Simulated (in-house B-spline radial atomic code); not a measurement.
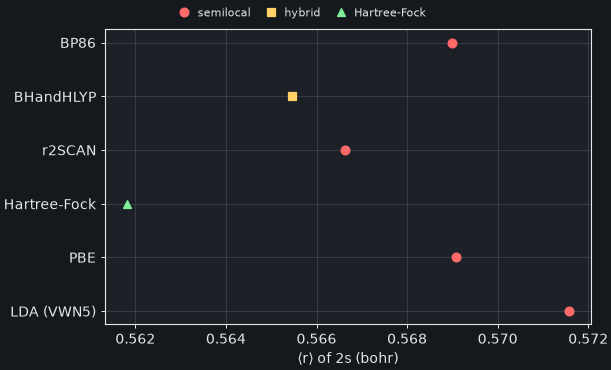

System: Si²⁺ (Z = 14, 12 electrons), configuration [Ne] 3s2. All runs are non-relativistic, spin-polarised and spherical, computed with an in-house B-spline radial code. Hartree-Fock is the average over the configuration. The plot shows the mean radius (bohr) of the 2s orbital by 6 methods.

**How much do the methods differ, and in which order?**

The most compact is Hartree-Fock (0.5618) and the most diffuse LDA (VWN5) (0.5716), a spread of 1.7 %. In order (bohr): Hartree-Fock (0.5618), BHandHLYP (0.5655), r2SCAN (0.5666), BP86 (0.5690), PBE (0.5691), LDA (VWN5) (0.5716).

Cost: 6 timed runs behind this took 0.06 to 0.2 s of wall time each (median 0.095 s), on one thread (processor not recorded).
